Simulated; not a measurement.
# AlNi: parallel and opposed starts

Wanted: the moments of AlNi and the energy of each order that was tried.

Calculated with an electronic-structure code; PBE; plane-wave spin-polarised DFT, collinear, default PAW files, self-consistent single point.

The database entry behind the starting cell differs from later determinations by our own check (about 0.2 % short), so it need not match the best structure at ambient conditions.

**1. The structure**

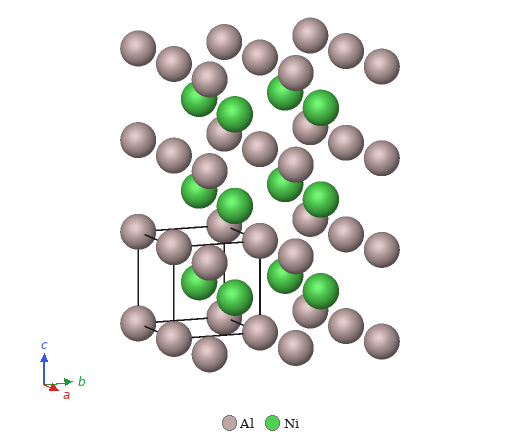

The starting structure, seen slightly off an axis (aluminium light grey, nickel green). 2×2×3 cells are drawn. Some periodic images of atoms are drawn too.

**2. Start 1: ferro +**

The first start has every moment pointing the same way.

Contents of input.yaml:

```yaml
crystal:
  lattice:
    - [2.881, 0.0, 0.0]
    - [0.0, 2.881, 0.0]
    - [0.0, 0.0, 2.881]
  atoms:
    - { symbol: Al, position: [0.0, 0.0, 0.0] }
    - { symbol: Ni, position: [0.5, 0.5, 0.5], spin: 1.0 }
magnetization:
  spin_polarized: true
kpoints:
  mp_grid: { grid: [16, 16, 16] }
hamiltonian:
  xc: pbe
scf:
  occupations: { method: fermi_dirac, width: 0.15 }
checkpoint:
  write: ground.run
  compress: false
  write_wavefunctions: false
  write_every: 100000
```

Command:

```bash
$ dft run input.yaml --threads 2 --pin off --max-ram 5120MiB --backend cpu --events-out ev --progress --plain --runs-dir out
```

Numbers of over 12 decimals in the logs are rounded to 6 here.

The log of the run:

```text
Engine: dft, aarch64-unknown-linux-gnu
Pseudopotentials: kind: paw
Pseudopotential: Al, paw, valence charge 3, recommended cutoff 420 eV (normal), Al.paw
Pseudopotential: Ni, paw, valence charge 18, recommended cutoff 420 eV (normal), Ni.paw
Functional definition: PBE
  parameter kappa = 0.804
  parameter beta = 0.066725
  exchange = pbe_x(kappa = kappa, mu = beta*pi^2/3)
  correlation = pbe_c(beta = beta)
Crystal: 2 atoms, lattice volume = 23.913 Å³
Basis set: ecut = 420 eV, 461 PW (Γ)
Bands: 15, of which v1, the nominal top of the filled ones, is band 11 counted from 1 (10 counted from 0)
Symmetry: 48 space group operations
Space group: Pm-3m (ITA 221), of the structure as read, at distance tolerance 2.9e-5 Å
Magnetic group: BNS 221.92 (UNI 1594), of the structure as read, at distance tolerance 2.9e-5 Å
k-points: 165 of 4096
Non-local potential: Al, projectors of the file, l = 0: 2, l = 1: 2, l = 2: 1
Non-local potential: Ni, projectors of the file, l = 0: 3, l = 1: 2, l = 2: 3, l = 3: 1
PAW form: soft (Blöchl's): semilocal exchange-correlation on the pseudo side does not see the compensation charge
PAW one-centre angular grid: Al, 110 points (default); XC on 64 Gauss nodes
PAW one-centre angular grid: Ni, 590 points (default); XC on 64 Gauss nodes
Initial density: superposition of atomic densities (chi_scale 0.1, normalization cell)
Starting moments: Σ|m| = 1 μB on 1 of 2 sites
Initial wavefunctions: pseudopotential atomic-orbital guess
Functional: x = pbe(κ = 0.804, μ = 0.219515), c = pbe(β = 0.066725)
iter 1 solved again at ethr=2.54e-3 eV; its pass at ethr=3.10e-3 eV (dr2=5.33e-1 eV) is discarded
SCF iter   1: F=—  HF=-6377.287540 eV  |F-HF|=—  |Δ(HF+E_count)|=         —  Δρ=9.60e-2 (↑9.60e-2 ↓5.07e-2)  dr2=5.33e-1  dr2_m=1.11e0  M=0.208 μB ∫|m|=0.261 μB  β_m=0.30  ethr=2.54e-3  ⟨swp⟩=1.0  Hψ=29692  notcnv=0
Mixer restart at iter 1: flushing history
preconditioner: auto → none  [metal: Δε(μ)=0.002 eV  Ē_g=9.202 eV  σ=0.150 eV  W_gap=0.00  n_scr=6 (ndim 8)  ℏωp=27.4 eV  f_vac=0.000  D(μ)=1.26/eV (n_scr^D=18)  sad-step TF]
SCF iter   2: F=—  HF=-6377.258712 eV  |F-HF|=—  |Δ(HF+E_count)|=   2.88e-2  Δρ=7.98e-2 (↑4.34e-2 ↓7.98e-2)  dr2=4.22e-1  dr2_m=7.96e-1  M=0.118 μB ∫|m|=0.157 μB  β_m=0.55  ethr=2.54e-3  ⟨swp⟩=2.2  Hψ=7905  notcnv=0
SCF iter   3: F=—  HF=-6378.261149 eV  |F-HF|=—  |Δ(HF+E_count)|=    1.00e0  Δρ=4.74e-2 (↑4.74e-2 ↓2.21e-2)  dr2=1.11e-1  dr2_m=2.57e-1  M=0.073 μB ∫|m|=0.102 μB  β_m=0.71  ethr=2.01e-3  ⟨swp⟩=2.9  Hψ=11399  notcnv=0  defer=3
SCF iter   4: F=—  HF=-6378.567760 eV  |F-HF|=—  |Δ(HF+E_count)|=   3.07e-1  Δρ=1.02e-2 (↑1.02e-2 ↓5.39e-3)  dr2=3.63e-2  dr2_m=1.79e-3  M=-0.003 μB ∫|m|=0.003 μB  β_m=0.77  ethr=5.29e-4  ⟨swp⟩=2.1  Hψ=8791  notcnv=0  defer=8
SCF iter   5: F=—  HF=-6378.559944 eV  |F-HF|=—  |Δ(HF+E_count)|=   7.82e-3  Δρ=5.45e-3 (↑1.94e-3 ↓5.45e-3)  dr2=8.83e-3  dr2_m=7.03e-4  M=0.003 μB ∫|m|=0.007 μB  β_m=0.77  ethr=1.73e-4  ⟨swp⟩=1.0  Hψ=5201  notcnv=0  defer=8
SCF iter   6: F=—  HF=-6378.560008 eV  |F-HF|=—  |Δ(HF+E_count)|=   6.43e-5  Δρ=1.23e-3 (↑7.55e-4 ↓1.23e-3)  dr2=4.47e-5  dr2_m=2.15e-4  M=0.002 μB ∫|m|=0.003 μB  β_m=0.89  ethr=4.21e-5  ⟨swp⟩=2.2  Hψ=6284  notcnv=0  defer=8
SCF iter   7: F=—  HF=-6378.560046 eV  |F-HF|=—  |Δ(HF+E_count)|=   3.74e-5  Δρ=3.34e-4 (↑1.24e-4 ↓3.34e-4)  dr2=8.07e-6  dr2_m=1.14e-5  M=0.000 μB ∫|m|=0.001 μB  β_m=0.94  ethr=2.13e-7  ⟨swp⟩=2.2  Hψ=6933  notcnv=0  defer=8
SCF iter   8: F=—  HF=-6378.560049 eV  |F-HF|=—  |Δ(HF+E_count)|=   2.78e-6  Δρ=2.46e-5 (↑2.46e-5 ↓1.29e-5)  dr2=2.43e-7  dr2_m=8.64e-9  M=0.000 μB ∫|m|=0.000 μB  β_m=0.97  ethr=3.84e-8  ⟨swp⟩=2.2  Hψ=7128  notcnv=0  defer=8
SCF iter   9: F=—  HF=-6378.560049 eV  |F-HF|=—  |Δ(HF+E_count)|=   5.26e-8  Δρ=7.50e-6 (↑7.50e-6 ↓4.63e-6)  dr2=2.50e-8  dr2_m=4.94e-10  M=0.000 μB ∫|m|=0.000 μB  β_m=0.99  ethr=1.16e-9  ⟨swp⟩=2.3  Hψ=7380  notcnv=0  defer=8
SCF iter  10: F=—  HF=-6378.560049 eV  |F-HF|=—  |Δ(HF+E_count)|=   2.52e-9  Δρ=3.51e-7 (↑3.51e-7 ↓3.24e-7)  dr2=5.34e-11  dr2_m=1.49e-13  M=-0.000 μB ∫|m|=0.000 μB  β_m=0.94  ethr=1.19e-10  ⟨swp⟩=2.1  Hψ=6554  notcnv=0  defer=8
SCF iter  11: F=-6378.560049 eV  HF=-6378.560049 eV  |F-HF|=4.09e-11  |Δ(HF+E_count)|=  7.28e-12  Δρ=2.79e-7 (↑2.52e-7 ↓2.79e-7)  dr2=4.86e-11  dr2_m=6.54e-14  M=-0.000 μB ∫|m|=0.000 μB  ethr=1.00e-12  ⟨swp⟩=1.5  Hψ=12006  notcnv=0
SCF 1 converged in 11 iterations: F = -6378.560049 eV  dr2 = 4.86e-11
  greatest PAW one-centre occupation: 1.001 electrons in one spin orbital (limit 2), on the Ni atom at site 1 (counted from 0), in its partial waves of l = 1
WARN: the starting moments were not kept: the SCF closed with an absolute magnetisation of 2.5e-7 μB, where they sum to 1 μB in size (1 site). That is at most 0.1 of that sum. Measured as dr2_m measures the in/out step, that magnetisation stands 3.6e-14 eV from none, at or under the dr2_threshold of 1.0e-7 eV: it is no larger than a step whose dr2_m would equal this threshold. The system may hold no moment; this SCF  [...]
SCF converged after 11 iterations
Magnetization: -0.0000 μB (10.5000 up, 10.5000 down)
Absolute magnetization: 0.0000 μB (∫|ρ↑−ρ↓|, with the PAW one-centre terms)
Spin contamination: 0.0000 ħ² per cell (⟨S²⟩ above its minimum at these occupations)
Per-site moments (μB) at R_I (Å): [(5.86465100226992e-8, 1.029195), (-1.3779746622509598e-7, 1.029195)]
Free energy (F): -6378.560049 eV
Harris-Foulkes:  -6378.560049 eV  (|F-HF|=4.09e-11)
Internal energy: -6378.496085 eV  (E = F + TS)
E sigma→0 (E₀):  -6378.528067 eV
Entropy (-TS):   -0.063964 eV (-31.982 meV/atom)
Fermi energy:    14.007296 eV
--- Per-component energies (eV) ---
  E_band       = -336.456635
  E_kinetic    = 310.998963
  E_local      = -4446.294281  (includes V_loc(G=0)·N_el)
  E_nonlocal   = 647.616507
  E_hartree    = 1913.326642
  E_xc         = -126.292005
  E_vxc        = -140.647889  (∫ρ·V_xc dr)
  E_paw        = -2100.238023  (= ΣΔE_a)
  E_vpaw       = -534.784322  (= ΣTr[D̂ρ^β])
  E_aug_tail   = 0.000487  (compensation charges beyond the density's cutoff)
  E_ewald      = -2577.614375
  E_smearing   = -0.063964  (= −TS)
  E_closure    = 0.000000  (closes the sum)
  Σ components = -6378.560049   (vs F -6378.560049, Δ=0.00e0)
```

It took 3.6 s on 2 threads of Arm Neoverse V2, shared host; peak memory 0.36 GiB; 6.9 s of CPU time.

The site moment vanishes on all atoms.

The run ends non-magnetic by the rule used here (no moment over 0.15 μB; the largest is 0.000).

**3. Run 2 (antiferro q=(1/2,1/2,1/2) +−)**

Wavevectors q are in fractions of the reciprocal vectors of the first cell as typed.

Opposed moments come next; the k mesh has the same density, so that energies compare.

The cell is doubled to 4 atoms to hold this order.

input.yaml, the sections that differ from step 2:

```yaml
crystal:
  lattice:
    - [5.762, 0.0, 0.0]
    - [2.881, 2.881, 0.0]
    - [2.881, 0.0, 2.881]
  atoms:
    - { symbol: Al, position: [0.0, 0.0, 0.0] }
    - { symbol: Al, position: [0.5, 0.0, 0.0] }
    - { symbol: Ni, position: [0.75, 0.5, 0.5], spin: 1.0 }
    - { symbol: Ni, position: [0.25, 0.5, 0.5], spin: -1.0 }
kpoints:
  mp_grid: { grid: [8, 16, 16] }
# magnetization, hamiltonian, scf, checkpoint: as in step 2
```

The log of the run:

```text
[...]
Crystal: 4 atoms, lattice volume = 47.826 Å³
Basis set: ecut = 420 eV, 941 PW (Γ)
Bands: 27, of which v1, the nominal top of the filled ones, is band 21 counted from 1 (20 counted from 0)
Symmetry: 48 space group operations
[...]
k-points: 85 of 2048
[...]
Starting moments: Σ|m| = 2 μB on 2 of 4 sites
Starting magnetic order: antiferromagnet; a translation exchanges its spin sublattices: spin-degenerate at every k-point
[...]
SCF iter   1: F=—  HF=-12754.364911 eV  |F-HF|=—  |Δ(HF+E_count)|=         —  Δρ=8.54e-2 (↑8.54e-2 ↓8.54e-2)  dr2=7.88e-1  dr2_m=2.94e0  M=0.000 μB ∫|m|=0.277 μB  β_m=0.30  ethr=1.86e-3  ⟨swp⟩=1.0  Hψ=12301  notcnv=0
[...]
spin=Collinear: Kerker preconditioning applied to the charge; magnetization (m = ρ↑ − ρ↓) channel mixes plain (no charge-response kernel on spin).
SCF iter   2: F=—  HF=-12754.495750 eV  |F-HF|=—  |Δ(HF+E_count)|=   1.31e-1  Δρ=6.54e-2 (↑6.54e-2 ↓6.54e-2)  dr2=7.79e-1  dr2_m=1.69e0  M=0.000 μB ∫|m|=0.191 μB  β_m=0.58  ethr=1.86e-3  ⟨swp⟩=2.0  Hψ=3509  notcnv=0
[...]
SCF iter  11: F=-12757.120231 eV  HF=-12757.120231 eV  |F-HF|=4.21e-9  |Δ(HF+E_count)|=   1.07e-9  Δρ=1.81e-6 (↑1.81e-6 ↓1.81e-6)  dr2=4.59e-9  dr2_m=4.50e-13  M=0.000 μB ∫|m|=0.000 μB  ethr=8.96e-12  ⟨swp⟩=1.4  Hψ=6118  notcnv=0
SCF 1 converged in 11 iterations: F = -12757.120231 eV  dr2 = 4.59e-9
[...]
SCF converged after 11 iterations
Magnetization: 0.0000 μB (21.0000 up, 21.0000 down)
Absolute magnetization: 0.0000 μB (∫|ρ↑−ρ↓|, with the PAW one-centre terms)
[...]
Per-site moments (μB) at R_I (Å): [(-5.012539287172401e-18, 1.029195), (5.0125392871723975e-18, 1.029195), (-1.756624639615168e-7, 1.029195), (1.7566246396151682e-7, 1.029195)]
Free energy (F): -12757.120231 eV
[...]
Internal energy: -12756.992305 eV  (E = F + TS)
E sigma→0 (E₀):  -12757.056268 eV
Entropy (-TS):   -0.127926 eV (-31.981 meV/atom)
Fermi energy:    14.007321 eV
[...]
--- Band table (eV; the first three rows and the last of 170) ---
  k-point 0 ↑: bands = [... 17 lower, 13.0012, 13.0012, 15.9456, 15.9456, 15.9456, 17.6735, 18.4378, 18.4378, ... 2 higher]
  k-point 1 ↑: bands = [... 17 lower, 12.8784, 13.0001, 15.6211, 15.6211, 15.8944, 17.4337, 18.6731, 18.8411, ... 2 higher]
  k-point 2 ↑: bands = [... 17 lower, 12.5468, 12.9968, 14.9698, 14.9698, 15.7827, 17.1181, 17.2921, 19.6321, ... 2 higher]
  k-point 84 ↓: bands = [... 17 lower, 11.8643, 11.8643, 11.8643, 16.2391, 16.2391, 16.2391, 16.2391, 18.0729, ... 2 higher]
```

Elapsed: 9.4 s, on 2 threads; peak memory 0.51 GiB.

The site moment vanishes on all atoms.

The run ends non-magnetic by the rule used here (no moment over 0.15 μB; the largest is 0.000).

**4. Order 3, typed as antiferro q=(0,0,1/2) +−**

The density is converged from the given moments; the state reached depends on that start.

The cell is doubled to 4 atoms to hold this order.

This run holds the same structure in another cell (a 5.762 → 2.881 Å, b 4.074 → 2.881 Å, c 4.074 → 5.762 Å, α 60.0 → 90.0°, β 45.0 → 90.0°, γ 45.0 → 90.0°).

input.yaml, the sections that differ from step 3:

```yaml
crystal:
  lattice:
    - [2.881, 0.0, 0.0]
    - [0.0, 2.881, 0.0]
    - [0.0, 0.0, 5.762]
  atoms:
    - { symbol: Al, position: [0.0, 0.0, 0.0] }
    - { symbol: Al, position: [0.0, 0.0, 0.5] }
    - { symbol: Ni, position: [0.5, 0.5, 0.25], spin: 1.0 }
    - { symbol: Ni, position: [0.5, 0.5, 0.75], spin: -1.0 }
kpoints:
  mp_grid: { grid: [16, 16, 8] }
# magnetization, hamiltonian, scf, checkpoint: as in step 3
```

The log of the run:

```text
[...]
Crystal: 4 atoms, lattice volume = 47.826 Å³
Basis set: ecut = 420 eV, 927 PW (Γ)
Bands: 27, of which v1, the nominal top of the filled ones, is band 21 counted from 1 (20 counted from 0)
Symmetry: 16 space group operations
[...]
k-points: 225 of 2048
[...]
Starting moments: Σ|m| = 2 μB on 2 of 4 sites
[...]
k-point 0 ↑: bands = [... 17 lower, 12.4409, 12.4409, 12.5303, 13.3374, 19.4648, 19.4648, 19.4648, 22.0687, ... 2 higher]
  k-point 1 ↑: bands = [... 17 lower, 12.4091, 12.4442, 12.5269, 13.3871, 18.6730, 19.5601, 19.5601, 22.0725, ... 2 higher]
  k-point 2 ↑: bands = [... 17 lower, 12.3214, 12.4539, 12.5171, 13.5741, 17.2920, 19.8389, 19.8389, 22.0838, ... 2 higher]
  k-point 224 ↓: bands = [... 17 lower, 12.9862, 13.6208, 13.6208, 13.6208, 13.6208, 15.5820, 15.5820, 16.7101, ... 2 higher]
[key lines of the parts left out:]
SCF converged after 11 iterations
Magnetization: 0.0000 μB (21.0000 up, 21.0000 down)
Free energy (F): -12757.120097 eV
Fermi energy:    14.007260 eV
```

The job ended after 23 s (2 threads; peak memory 0.78 GiB).

The site moment vanishes on all atoms.

The run ends non-magnetic by the rule used here (no moment over 0.15 μB; the largest is 0.000).

**5. Order 4, typed as antiferro q=(0,1/2,1/2) +−**

A self-consistent run from these starting moments shows which magnetic state they lead to.

The cell is doubled to 4 atoms to hold this order.

This run holds the same structure in another cell (b 2.881 → 5.762 Å, c 5.762 → 4.074 Å, α 90.0 → 45.0°).

input.yaml, the sections that differ from step 4:

```yaml
crystal:
  lattice:
    - [2.881, 0.0, 0.0]
    - [0.0, 5.762, 0.0]
    - [0.0, 2.881, 2.881]
  atoms:
    - { symbol: Al, position: [0.0, 0.0, 0.0] }
    - { symbol: Al, position: [0.0, 0.5, 0.0] }
    - { symbol: Ni, position: [0.5, 0.0, 0.5], spin: 1.0 }
    - { symbol: Ni, position: [0.5, 0.5, 0.5], spin: -1.0 }
kpoints:
  mp_grid: { grid: [16, 8, 16] }
# magnetization, hamiltonian, scf, checkpoint: as in step 4
```

The log of the run:

```text
[...]
Crystal: 4 atoms, lattice volume = 47.826 Å³
Basis set: ecut = 420 eV, 929 PW (Γ)
Bands: 27, of which v1, the nominal top of the filled ones, is band 21 counted from 1 (20 counted from 0)
Symmetry: 16 space group operations
[...]
k-points: 225 of 2048
[...]
Starting moments: Σ|m| = 2 μB on 2 of 4 sites
[...]
k-point 0 ↑: bands = [... 17 lower, 12.4409, 12.4409, 12.4410, 12.9714, 15.4352, 16.4664, 19.4649, 19.4649, ... 2 higher]
  k-point 1 ↑: bands = [... 17 lower, 12.4092, 12.4092, 12.4443, 13.0360, 15.6807, 16.6288, 18.6731, 19.5602, ... 2 higher]
  k-point 2 ↑: bands = [... 17 lower, 12.3215, 12.3215, 12.4539, 13.1559, 16.3923, 17.0977, 17.2921, 19.8390, ... 2 higher]
  k-point 224 ↓: bands = [... 17 lower, 11.8805, 12.7255, 12.7255, 13.4153, 13.4153, 19.2660, 19.2660, 19.3318, ... 2 higher]
[key lines of the parts left out:]
SCF converged after 11 iterations
Magnetization: 0.0000 μB (21.0000 up, 21.0000 down)
Free energy (F): -12757.120232 eV
Fermi energy:    14.007321 eV
```

Run time: 23 s. Hardware: 2 threads; peak memory 0.78 GiB.

The run ends non-magnetic by the rule used here (no moment over 0.15 μB; the largest is 0.000).

**6. Outcome**

```json
{"lowest state found": "non-magnetic", "starts that kept a moment": "0 of 4"}
```

What this shows: None of the 4 starts keeps a moment, so these runs find no magnetism at this level; orders in larger cells may still exist. The runs' energies spread over 0.034 meV an atom.

**Limits.** Only free energies at a smearing of 0.15 eV are compared; with states at the Fermi level the differences shift at zero width. Only the starts of this study were tried; further patterns, canted and longer-period orders are not in the ranking. The cell is a database entry; whether it is the phase that this substance takes at low temperature was not checked, so the results belong to this structure alone.

[Logs and program files are shortened in this print: banners, set-up blocks, solver, clock and traceback lines can be left out without a mark of their own.]

[Logs are printed without paths, hosts, clocks, repeated set-up lines and the standing remarks that a program may print on its own settings, such as how far it seeks lower states.]

[Hosts, paths, dates, database ids (printed as entryN), source tags and the programs' standing remarks are cut or masked in the printed files.]

[Where a cell is said to come from a database of computed structures, the database is the Materials Project.]
